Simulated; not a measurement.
# Te_N (0) in a 72-atom cell of GaN (P6_3mc)

Wanted: the geometry of Te_N at charge 0 in GaN (P6_3mc), and the states that it brings. We take a cell of 72 host atoms with 1 N taken out and 1 Te put in.

Program: an electronic-structure code. Level of theory: plane-wave PAW DFT, r2SCAN; relaxation and single points of a defect supercell. Results are calculated unless marked as measured.

## (1) Set-up

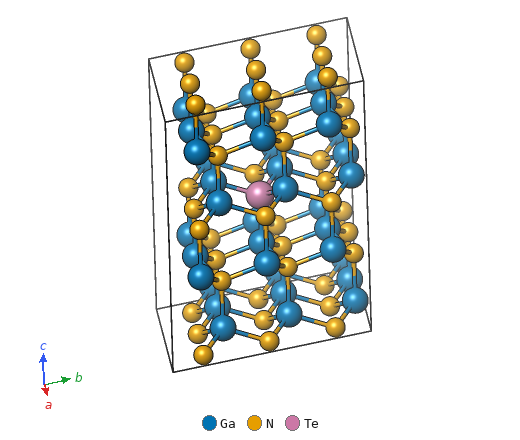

The cell as given, slightly off an axis (gallium blue, nitrogen orange, tellurium pink). Some periodic images of atoms are drawn too.

The cell holds 72 atoms: 36 Ga, 35 N and 1 Te. Its edges and angles: a = 9.550 Å, b = 9.550 Å, c = 10.368 Å, α = 90.0°, β = 90.0°, γ = 120.0°. It derives from GaN (space group P6_3mc). Nearest the centre at fractional (0.556, 0.444, 0.438): Te35 at 0.00 Å, Ga26 at 1.95 Å, Ga58 at 1.95 Å, Ga34 at 1.95 Å, Ga33 at 1.95 Å, N28 at 3.18 Å, N32 at 3.18 Å, N60 at 3.18 Å.

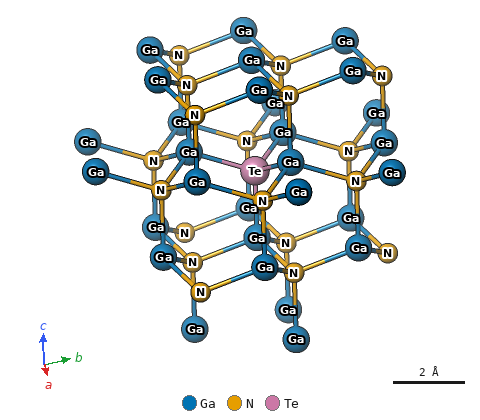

The atoms within 5 Å of the centre.

Structure file:

```xyz
72
Lattice="9.5498 0.0000 0.0000 -4.7749 8.2704 0.0000 0.0000 0.0000 10.3677" Properties=species:S:1:pos:R:3 pbc="T T T"
Ga    1.5916    0.9189    2.5873
Ga    0.0000    1.8379    5.1792
N     1.5916    0.9189    4.5405
N     0.0000    1.8379    1.9486
Ga    1.5916    0.9189    7.7711
Ga    0.0000    1.8379   10.3630
N     1.5916    0.9189    9.7243
N     0.0000    1.8379    7.1324
Ga    0.0000    3.6757    2.5873
Ga   -1.5916    4.5947    5.1792
N     0.0000    3.6757    4.5405
N    -1.5916    4.5947    1.9486
Ga    0.0000    3.6757    7.7711
Ga   -1.5916    4.5947   10.3630
N     0.0000    3.6757    9.7243
N    -1.5916    4.5947    7.1324
Ga   -1.5916    6.4325    2.5873
Ga   -3.1833    7.3515    5.1792
N    -1.5916    6.4325    4.5405
N    -3.1833    7.3515    1.9486
Ga   -1.5916    6.4325    7.7711
Ga   -3.1833    7.3515   10.3630
N    -1.5916    6.4325    9.7243
N    -3.1833    7.3515    7.1324
Ga    4.7749    0.9189    2.5873
Ga    3.1833    1.8379    5.1792
N     4.7749    0.9189    4.5405
N     3.1833    1.8379    1.9486
Ga    4.7749    0.9189    7.7711
Ga    3.1833    1.8379   10.3630
N     4.7749    0.9189    9.7243
N     3.1833    1.8379    7.1324
Ga    3.1833    3.6757    2.5873
Ga    1.5916    4.5947    5.1792
Te    3.1833    3.6757    4.5405
N     1.5916    4.5947    1.9486
Ga    3.1833    3.6757    7.7711
Ga    1.5916    4.5947   10.3630
N     3.1833    3.6757    9.7243
N     1.5916    4.5947    7.1324
Ga    1.5916    6.4325    2.5873
Ga    0.0000    7.3515    5.1792
N     1.5916    6.4325    4.5405
N     0.0000    7.3515    1.9486
Ga    1.5916    6.4325    7.7711
Ga    0.0000    7.3515   10.3630
N     1.5916    6.4325    9.7243
N     0.0000    7.3515    7.1324
Ga    7.9582    0.9189    2.5873
Ga    6.3665    1.8379    5.1792
N     7.9582    0.9189    4.5405
N     6.3665    1.8379    1.9486
Ga    7.9582    0.9189    7.7711
Ga    6.3665    1.8379   10.3630
N     7.9582    0.9189    9.7243
N     6.3665    1.8379    7.1324
Ga    6.3665    3.6757    2.5873
Ga    4.7749    4.5947    5.1792
N     6.3665    3.6757    4.5405
N     4.7749    4.5947    1.9486
Ga    6.3665    3.6757    7.7711
Ga    4.7749    4.5947   10.3630
N     6.3665    3.6757    9.7243
N     4.7749    4.5947    7.1324
Ga    4.7749    6.4325    2.5873
Ga    3.1833    7.3515    5.1792
N     4.7749    6.4325    4.5405
N     3.1833    7.3515    1.9486
Ga    4.7749    6.4325    7.7711
Ga    3.1833    7.3515   10.3630
N     4.7749    6.4325    9.7243
N     3.1833    7.3515    7.1324
```

Known beforehand: the electronic dielectric constant, (5.83, 5.83, 6.02), and the static one, (10.10, 10.10, 11.19), computed on the host (DFPT, PBEsol, on the r2SCAN cell), and a cell off the functional's own equilibrium shifts the ionic part.

The cell's shortest repeat is 9.5 Å.

The run is spin-polarised, with the moment locked to 1 μB.

## (2) Relaxing the atoms, r2SCAN

Random displacements of about 0.05 Å break the site symmetry at the start, so that the relaxation can reach a distorted minimum if there is one. Forces are taken at one point at (¼, ¼, ¼). The electron count is odd, so at least one spin is unpaired; this run locks the moment at 1 μB.

Input file q0_M1.relax/input.yaml:

```yaml
crystal:
  lattice:
    - [3.18327254, 0.0, 0.0]
    - [-1.59163627, 2.75679489, 0.0]
    - [0.0, 0.0, 5.18383161]
  atoms:
    - { symbol: Ga, position: [0.66666667, 0.33333333, 0.49910624] }
    - { symbol: Ga, position: [0.33333333, 0.66666667, 0.99910624] }
    - { symbol: "N", position: [0.66666667, 0.33333333, 0.87589376] }
    - { symbol: "N", position: [0.33333333, 0.66666667, 0.37589376] }
  supercell: [3, 3, 2]
  defects: [{ substitution: { at: 34, symbol: Te } }]
basis:
  ecutwfc: 500
  xc_grid: 2
hamiltonian:
  xc: r2scan
  pseudopotentials: { kind: paw, paw: { folder: soft_1 } }
kpoints:
  mp_grid: { grid: [1, 1, 1], shift: [0.25, 0.25, 0.25] }
magnetization:
  spin_polarized: true
  initial_magnetization: 1
  spin_locking: { lock_magnetization: hard }
scf:
  occupations: { method: fixed }
  max_iter: 60
output:
  forces: true
  charged_corrections: { epsilon: [5.83, 5.83, 6.02], static_epsilon: [10.1, 10.1, 11.19] }
relax:
  f_tol: 0.02
  max_steps: 80
  random_displacement: { amplitude: 0.05, seed: 3700 }
checkpoint:
  write: "../q0_M1.relax.run"
  compress: false
  write_wavefunctions: true
  write_every: 100000
```

On the command line:

```
$ dft run input.yaml --threads 4 --pin off --max-ram 15073MiB --backend cpu --events-out ev --progress --plain --runs-dir out
```

Numbers of over 12 decimals in the logs are rounded to 6 here.

Output:

```text
[... repeated set-up lines and file paths are left out, and long positions are rounded to six places ...]
Warning: This run holds its total moment fixed (magnetization.spin_locking.lock_magnetization: hard) and mixes its density by anderson or broyden (scf.mixing.algorithm, typed or taken by auto). [...]
Engine: dft, aarch64-unknown-linux-gnu
Pseudopotentials: kind: paw
Pseudopotential: Ga, paw, valence charge 13, recommended cutoff 500 eV (meta_gga), soft_1/Ga.paw
Pseudopotential: N, paw, valence charge 5, recommended cutoff 500 eV (meta_gga), soft_1/N.paw
Pseudopotential: Te, paw, valence charge 16, recommended cutoff 500 eV (meta_gga), soft_1/Te.paw
Functional definition: r2SCAN
  parameter k0 = 0.174
  parameter k1 = 0.065
  parameter a1 = 4.9479
  exchange = r2scan_x(k0 = k0, k1 = k1, a1 = a1)
  correlation = r2scan_c
Crystal: 72 atoms, lattice volume = 818.845 Å³
Basis set: ecut = 500 eV, 20899 PW (Γ), exchange–correlation on 144×144×160 points (8 copies of the dense FFT grid, shifted against one another)
Bands: 402, of which v1, the nominal top of the filled ones, is band 330 counted from 1 (329 counted from 0)
Symmetry: 1 space group operations
k-points: 1
Non-local potential: Ga, projectors of the file, l = 0: 2, l = 1: 2, l = 2: 3, l = 3: 1
Non-local potential: N, projectors of the file, l = 0: 2, l = 1: 2, l = 2: 1
Non-local potential: Te, projectors of the file, l = 0: 2, l = 1: 2, l = 2: 2, l = 3: 1
PAW form: soft (Blöchl's): semilocal exchange-correlation on the pseudo side does not see the compensation charge
PAW frozen core: Ga, regenerated for the run's functional (the file was generated under x = pbe(κ = 0.804, μ = 0.219515), c = pbe(β = 0.066725))
PAW frozen core: N, regenerated for the run's functional (the file was generated under x = pbe(κ = 0.804, μ = 0.219515), c = pbe(β = 0.066725))
PAW frozen core: Te, regenerated for the run's functional (the file was generated under x = pbe(κ = 0.804, μ = 0.219515), c = pbe(β = 0.066725))
PAW one-centre angular grid: Ga, 590 points (default); XC on 160 Gauss nodes
PAW one-centre angular grid: N, 302 points (default); XC on 160 Gauss nodes
PAW one-centre angular grid: Te, 590 points (default); XC on 160 Gauss nodes
Initial density: superposition of atomic densities (chi_scale 0.1, normalization cell, long waves kept (reshape's long-wave potential 0.17 eV rms))
Starting moments: Σ|m| = 1 μB on 72 of 72 sites
Initial wavefunctions: pseudopotential atomic-orbital guess
Functional: x = r2scan, c = r2scan; τ floored in thin density (d = 2e-4 eV/Å³)
SCF iter   1: F=—  HF=-156953.559401 eV  |F-HF|=—  |Δ(HF+E_count)|=         —  Δρ=5.80e-2 (↑5.63e-2 ↓5.80e-2)  dr2=8.74e1  dr2_τ=2.54e0  dr2_m=2.08e-2  M=1.000 μB ∫|m|=1.036 μB  β_m=1.20  ethr=3.10e-3  ⟨swp⟩=5.0  Hψ=2780  notcnv=0  defer=136
preconditioner: auto → Resta (q_TF=auto, 2.631 Å⁻¹)  ε∞=4.4  [insulator: Δε(μ)=0.753 eV  Ē_g=17.972 eV  n_scr=236 (ndim 8)  ℏωp=33.1 eV  f_vac=0.000  ε∞_Penn≈4.4]
spin=Collinear: Resta preconditioning applied to the charge; magnetization (m = ρ↑ − ρ↓) channel mixes plain (no charge-response kernel on spin).
SCF iter   2: F=—  HF=-156939.664321 eV  |F-HF|=—  |Δ(HF+E_count)|=    1.39e1  Δρ=3.63e-2 (↑3.63e-2 ↓3.59e-2)  dr2=3.07e1  dr2_τ=1.30e-1  dr2_m=5.87e-4  M=1.000 μB ∫|m|=1.104 μB  β_m=1.20  ethr=3.10e-3  ⟨swp⟩=3.0  Hψ=1304  notcnv=0  defer=130  κ⁻¹=1.0e0(r=1)
SCF iter   3: F=—  HF=-156937.482686 eV  |F-HF|=—  |Δ(HF+E_count)|=    2.18e0  Δρ=1.69e-2 (↑1.66e-2 ↓1.69e-2)  dr2=5.02e0  dr2_τ=2.87e-2  dr2_m=7.03e-4  M=1.000 μB ∫|m|=1.123 μB  β_m=1.20  ethr=3.10e-3  ⟨swp⟩=3.0  Hψ=1309  notcnv=0  defer=135  κ⁻¹=7.4e-2(r=2)
SCF iter   4: F=—  HF=-156937.474803 eV  |F-HF|=—  |Δ(HF+E_count)|=   7.88e-3  Δρ=9.37e-3 (↑9.37e-3 ↓9.23e-3)  dr2=1.61e0  dr2_τ=1.49e-2  dr2_m=1.61e-4  M=1.000 μB ∫|m|=1.111 μB  β_m=1.20  ethr=7.61e-4  ⟨swp⟩=2.0  Hψ=783  notcnv=0  defer=140  κ⁻¹=1.0e-2(r=3)
SCF iter   5: F=—  HF=-156937.381901 eV  |F-HF|=—  |Δ(HF+E_count)|=   9.29e-2  Δρ=2.38e-3 (↑2.38e-3 ↓2.13e-3)  dr2=7.70e-2  dr2_τ=5.25e-4  dr2_m=4.45e-4  M=1.000 μB ∫|m|=1.105 μB  β_m=1.20  ethr=2.45e-4  ⟨swp⟩=3.0  Hψ=1334  notcnv=0  defer=141  κ⁻¹=1.6e-4(r=4)
SCF iter   6: F=—  HF=-156937.427385 eV  |F-HF|=—  |Δ(HF+E_count)|=   4.55e-2  Δρ=1.63e-3 (↑1.38e-3 ↓1.63e-3)  dr2=3.29e-2  dr2_τ=1.72e-4  dr2_m=2.85e-4  M=1.000 μB ∫|m|=1.121 μB  β_m=1.20  ethr=1.17e-5  ⟨swp⟩=3.0  Hψ=1115  notcnv=0  defer=141  κ⁻¹=1.4e-4(r=5)
SCF iter   7: F=—  HF=-156937.449285 eV  |F-HF|=—  |Δ(HF+E_count)|=   2.19e-2  Δρ=3.96e-4 (↑3.96e-4 ↓2.99e-4)  dr2=2.25e-3  dr2_τ=2.10e-5  dr2_m=1.07e-4  M=1.000 μB ∫|m|=1.121 μB  β_m=1.20  ethr=5.00e-6  ⟨swp⟩=2.5  Hψ=1329  notcnv=0  defer=141  κ⁻¹=4.5e-5(r=6)
SCF iter   8: F=—  HF=-156937.449846 eV  |F-HF|=—  |Δ(HF+E_count)|=   5.62e-4  Δρ=1.76e-4 (↑1.76e-4 ↓1.75e-4)  dr2=5.47e-4  dr2_τ=4.60e-6  dr2_m=2.73e-6  M=1.000 μB ∫|m|=1.114 μB  β_m=1.20  ethr=3.42e-7  ⟨swp⟩=2.0  Hψ=1457  notcnv=0  defer=141  κ⁻¹=1.0e-5(r=7)
SCF iter   9: F=—  HF=-156937.450506 eV  |F-HF|=—  |Δ(HF+E_count)|=   6.60e-4  Δρ=8.89e-5 (↑8.29e-5 ↓8.89e-5)  dr2=9.38e-5  dr2_τ=1.32e-6  dr2_m=2.01e-6  M=1.000 μB ∫|m|=1.114 μB  β_m=1.20  ethr=8.30e-8  ⟨swp⟩=2.0  Hψ=1336  notcnv=0  defer=141  κ⁻¹=1.5e-6(r=8)
SCF iter  10: F=—  HF=-156937.450811 eV  |F-HF|=—  |Δ(HF+E_count)|=   3.04e-4  Δρ=4.88e-5 (↑4.88e-5 ↓4.52e-5)  dr2=2.76e-5  dr2_τ=2.95e-7  dr2_m=1.13e-7  M=1.000 μB ∫|m|=1.114 μB  β_m=1.20  ethr=1.42e-8  ⟨swp⟩=2.0  Hψ=1324  notcnv=0  defer=141  κ⁻¹=6.0e-7(r=8)
SCF iter  11: F=—  HF=-156937.450896 eV  |F-HF|=—  |Δ(HF+E_count)|=   8.54e-5  Δρ=2.67e-5 (↑2.47e-5 ↓2.67e-5)  dr2=1.00e-5  dr2_τ=6.98e-8  dr2_m=7.66e-8  M=1.000 μB ∫|m|=1.114 μB  β_m=1.20  ethr=1.52e-9  ⟨swp⟩=4.0  Hψ=2674  notcnv=0  κ⁻¹=8.8e-7(r=8)
SCF iter  12: F=-156937.450910 eV  HF=-156937.450910 eV  |F-HF|=4.12e-7  |Δ(HF+E_count)|=   1.36e-5  Δρ=1.19e-5 (↑1.19e-5 ↓1.12e-5)  dr2=2.64e-6  dr2_τ=1.77e-8  dr2_m=2.10e-8  M=1.000 μB ∫|m|=1.114 μB  ethr=1.52e-9  ⟨swp⟩=3.0  Hψ=2109  notcnv=0
SCF 1 converged in 12 iterations: F = -156937.450910 eV  dr2 = 2.64e-6
  greatest PAW one-centre occupation: 0.999 electrons in one spin orbital (limit 2), on the Te atom at site 34 (counted from 0), in its partial waves of l = 2
relax step   1: F+E_penalty+E_count = -156937.45090993 eV  Δ(F+E_penalty+E_count) = +0.000e0 eV  max|allowed force component| = 2.058e1 eV/Å  Δτ_max = 0.0000 Å  (12 SCF iters, dr2 threshold 1.00e-5 eV, accepted)
[... the SCF cycles and remarks between the steps are left out from here to the last step ...]
[...]
relax step   5: F+E_penalty+E_count = -156954.20770921 eV  Δ(F+E_penalty+E_count) = -2.979e-2 eV  max|allowed force component| = 1.534e-1 eV/Å  Δτ_max = 0.0549 Å  (7 SCF iters, dr2 threshold 1.99e-5 eV, accepted)
relax step   6: F+E_penalty+E_count = -156954.21078390 eV  Δ(F+E_penalty+E_count) = -3.075e-3 eV  max|allowed force component| = 4.977e-2 eV/Å  Δτ_max = 0.0074 Å  (7 SCF iters, dr2 threshold 1.47e-6 eV, accepted)
relax step   7: F+E_penalty+E_count = -156954.21104419 eV  Δ(F+E_penalty+E_count) = -2.603e-4 eV  max|allowed force component| = 3.179e-2 eV/Å  Δτ_max = 0.0113 Å  (8 SCF iters, accepted)
SCF iter   1: F=—  HF=-156954.210520 eV  |F-HF|=—  |Δ(HF+E_count)|=         —  Δρ=1.44e-4 (↑1.37e-4 ↓1.44e-4)  dr2=2.57e-4  dr2_τ=1.27e-4  dr2_m=1.82e-6  M=1.000 μB ∫|m|=1.128 μB  β_m=1.20  ethr=5.26e-7  ⟨swp⟩=4.0  Hψ=1817  notcnv=0  defer=141
SCF iter   2: F=—  HF=-156954.210807 eV  |F-HF|=—  |Δ(HF+E_count)|=   2.87e-4  Δρ=1.00e-4 (↑1.00e-4 ↓9.80e-5)  dr2=1.07e-4  dr2_τ=2.34e-7  dr2_m=5.53e-8  M=1.000 μB ∫|m|=1.128 μB  β_m=1.20  ethr=3.89e-8  ⟨swp⟩=2.0  Hψ=1529  notcnv=0  defer=139  κ⁻¹=1.0e0(r=1)
SCF iter   3: F=—  HF=-156954.210795 eV  |F-HF|=—  |Δ(HF+E_count)|=   1.20e-5  Δρ=5.52e-5 (↑5.35e-5 ↓5.52e-5)  dr2=3.29e-5  dr2_τ=1.03e-7  dr2_m=2.69e-8  M=1.000 μB ∫|m|=1.128 μB  β_m=1.20  ethr=1.63e-8  ⟨swp⟩=2.0  Hψ=981  notcnv=0  defer=131  κ⁻¹=1.1e-1(r=2)
SCF iter   4: F=—  HF=-156954.211310 eV  |F-HF|=—  |Δ(HF+E_count)|=   5.15e-4  Δρ=9.41e-6 (↑9.41e-6 ↓9.36e-6)  dr2=2.73e-6  dr2_τ=1.08e-8  dr2_m=1.38e-8  M=1.000 μB ∫|m|=1.128 μB  β_m=1.20  ethr=5.00e-9  ⟨swp⟩=2.0  Hψ=1314  notcnv=0  defer=131  κ⁻¹=3.2e-3(r=3)
SCF iter   5: F=—  HF=-156954.211311 eV  |F-HF|=—  |Δ(HF+E_count)|=   1.31e-6  Δρ=5.93e-6 (↑5.93e-6 ↓5.74e-6)  dr2=1.05e-6  dr2_τ=2.98e-9  dr2_m=6.99e-9  M=1.000 μB ∫|m|=1.128 μB  β_m=1.20  ethr=4.14e-10  ⟨swp⟩=2.0  Hψ=1252  notcnv=0  defer=131  κ⁻¹=1.6e-3(r=4)
SCF iter   6: F=—  HF=-156954.211311 eV  |F-HF|=—  |Δ(HF+E_count)|=   5.35e-7  Δρ=3.00e-6 (↑2.92e-6 ↓3.00e-6)  dr2=2.74e-7  dr2_τ=1.00e-9  dr2_m=3.64e-9  M=1.000 μB ∫|m|=1.128 μB  β_m=1.20  ethr=1.59e-10  ⟨swp⟩=2.0  Hψ=1252  notcnv=0  defer=131  κ⁻¹=4.3e-4(r=5)
SCF iter   7: F=-156954.211311 eV  HF=-156954.211311 eV  |F-HF|=9.37e-9  |Δ(HF+E_count)|=   7.45e-9  Δρ=1.32e-6 (↑1.32e-6 ↓1.28e-6)  dr2=5.92e-8  dr2_τ=1.85e-10  dr2_m=5.87e-10  M=1.000 μB ∫|m|=1.128 μB  ethr=1.52e-11  ⟨swp⟩=4.0  Hψ=2347  notcnv=0
SCF 8 converged in 7 iterations: F = -156954.211311 eV  dr2 = 5.92e-8
relax step   8: F+E_penalty+E_count = -156954.21131148 eV  Δ(F+E_penalty+E_count) = -2.673e-4 eV  max|allowed force component| = 9.531e-3 eV/Å  Δτ_max = 0.0045 Å  (7 SCF iters, accepted)
NSCF: frozen V_eff on 1 k-points
the band table was solved once a step of the walk had ended and its energy, with any forces and stress, was formed, with the checks that follow a solve (3058 applications of the Hamiltonian). They found nothing against the state; [...]
iter 1 solved again at ethr=8.98e-12 eV; its pass at ethr=3.10e-3 eV (dr2=5.92e-8 eV) is discarded
SCF iter   1: F=—  HF=-156954.211311 eV  |F-HF|=—  |Δ(HF+E_count)|=         —  Δρ=1.32e-6 (↑1.32e-6 ↓1.28e-6)  dr2=5.92e-8  dr2_τ=1.85e-10  dr2_m=5.87e-10  M=1.000 μB ∫|m|=1.128 μB  β_m=1.20  ethr=8.98e-12  ⟨swp⟩=1.0  Hψ=2236  notcnv=0
SCF iter   2: F=-156954.211311 eV  HF=-156954.211311 eV  |F-HF|=5.82e-11  |Δ(HF+E_count)|=   2.88e-9  Δρ=9.45e-7 (↑8.82e-7 ↓9.45e-7)  dr2=3.00e-8  dr2_τ=8.49e-11  dr2_m=5.26e-11  M=1.000 μB ∫|m|=1.128 μB  ethr=8.98e-12  ⟨swp⟩=2.0  Hψ=1471  notcnv=0
SCF 9 converged in 2 iterations: F = -156954.211311 eV  dr2 = 3.00e-8
NSCF: frozen V_eff on 1 k-points
the band table was solved once a step of the walk had ended and its energy, with any forces and stress, was formed, with the checks that follow a solve (2295 applications of the Hamiltonian). They found nothing against the state; [...]
SCF converged after 2 iterations
Stability not checked: this state was not tested for a lower state beside it, because the mixer in use, unlike msr1, does not test its closes by its own steps (another_mixer; see scf.mixing.algorithm and scf.lower_state_search)
Magnetization: 1.0000 μB (330.0000 up, 329.0000 down)
Absolute magnetization: 1.1014 μB (∫|ρ↑−ρ↓|, with the PAW one-centre terms)
Spin contamination: 0.0008 ħ² per cell (⟨S²⟩ above its minimum at these occupations)
Per-site moments (μB) at R_I (Å): [(0.00196335, 0.799837), (0.00284704, 0.798905), (0.013262, 0.787395), [... 69 left out ...]
Free energy (F): -156954.211311 eV
Harris-Foulkes:  -156954.211311 eV  (|F-HF|=5.82e-11)
Internal energy: -156954.211311 eV  (E = F + TS)
E sigma→0 (E₀):  -156954.211311 eV
Fermi energy:    13.543120 (↑ 13.543120, ↓ 9.887829) eV
--- Per-component energies (eV) ---
  E_band       = -551.330656
  E_kinetic    = 8738.670680
  E_local      = -51608.652761  (includes V_loc(G=0)·N_el)
  E_nonlocal   = -1875.055584
  E_hartree    = 32830.825737
  E_xc         = -4241.522301
  E_vxc        = -5089.176714  (∫ρ·V_xc dr)
  E_paw        = -81653.597150  (= ΣΔE_a)
  E_vpaw       = -16656.227011  (= ΣTr[D̂ρ^β])
  E_aug_tail   = 0.000982  (compensation charges beyond the density's cutoff)
  E_vtau       = 277.458794  (kinetic-family band-sum trace: ∫τ·v_τ [+ j·A + Jᵃ·Aᵃ] dr)
  E_ewald      = -59120.620666
  E_core_change = -24.260247  (= ΣΔE_core)
  E_smearing   = -0.000000  (= −TS)
  E_closure    = -0.000000  (closes the sum)
  Σ components = -156954.211311   (vs F -156954.211311, Δ=0.00e0)
--- Forces (eV/Å), atoms counted from 1 ---
  atom   1  Ga    -0.00192976    -0.00015412     0.00011566
  atom   2  Ga    -0.00084463     0.00127900    -0.00137799
  [... 23 atoms left out ...]
  atom  26  Ga     0.00256400    -0.00183414    -0.00379645
  [... 1 atom left out ...]
  atom  28  N      0.00073270     0.00445531     0.00052834
  [... 3 atoms left out ...]
  atom  32  N      0.00049364    -0.00243358     0.00259343
  atom  33  Ga     0.00078555     0.00036267     0.00771308
  atom  34  Ga    -0.00938106     0.00523217     0.00094412
  atom  35  Te     0.00060016     0.00158615    -0.00949241
  atom  36  N      0.00299985    -0.00195168     0.00039999
  [... 21 atoms left out ...]
  atom  58  Ga     0.00251408    -0.00191214    -0.00392692
  [... 1 atom left out ...]
  atom  60  N     -0.00274399    -0.00283960     0.00220125
  [... 3 atoms left out ...]
  atom  64  N      0.00308298     0.00105819     0.00300218
  [... 8 atoms left out ...]
  max |Σ_I F_I| component: 2.68e-3 eV/Å
--- Band table (eV) ---
  k-point 0 ↑: bands = ["-26.3720", "-26.3698", "-26.3629", "-26.3331", [... 394 left out ...] "19.0591", "19.1714", "19.2409", "19.3375"]
  k-point 0 ↓: bands = ["-26.3718", "-26.3695", "-26.3630", "-26.3331", [... 394 left out ...] "19.0936", "19.2074", "19.2735", "19.3720"]
--- Relaxed structure (8 steps of the walk, 8 accepted, 0 SCFs on fresh bases) ---
  F+E_penalty+E_count = -156954.21131148 eV   max|allowed force component| = 9.531e-3 eV/Å
  atoms:
    - { symbol: Ga, position: [0.222249, 0.110415, 0.248727] }
    - { symbol: Ga, position: [0.109845, 0.221796, 0.500432] }
    [... 23 atoms left out ...]
    - { symbol: Ga, position: [0.419984, 0.174746, 0.516829] }
    [... 1 atom left out ...]
    - { symbol: N, position: [0.439891, 0.213589, 0.177769] }
    [... 3 atoms left out ...]
    - { symbol: N, position: [0.440794, 0.215760, 0.698727] }
    - { symbol: Ga, position: [0.555612, 0.444169, 0.195936] }
    - { symbol: Ga, position: [0.418360, 0.580889, 0.517157] }
    - { symbol: Te, position: [0.555593, 0.446020, 0.431848] }
    - { symbol: N, position: [0.440347, 0.559602, 0.177491] }
    [... 21 atoms left out ...]
    - { symbol: Ga, position: [0.827074, 0.580534, 0.517092] }
    [... 1 atom left out ...]
    - { symbol: N, position: [0.786285, 0.559905, 0.177492] }
    [... 3 atoms left out ...]
    - { symbol: N, position: [0.783846, 0.558759, 0.698682] }
    [... 8 atoms left out ...]
```

The job ended after 9 min (4 threads of Arm Neoverse V2, shared host; peak memory 5 GiB; 35 min of CPU time).

(Continued in part 2 of 2.)

[Logs are printed without paths, hosts, clocks, repeated set-up lines and the standing remarks that a program may print on its own settings, such as how far it seeks lower states.]

[Hosts, paths, dates, database ids (printed as entryN), source tags and the programs' standing remarks are cut or masked in the printed files.]

[A defect's name tells the site on which it was built; relaxed atoms can leave that site.]

[For some hosts the program warned that the k-mesh of the response run may be too coarse for force constants and the static dielectric constant; such warnings are not shown here.]
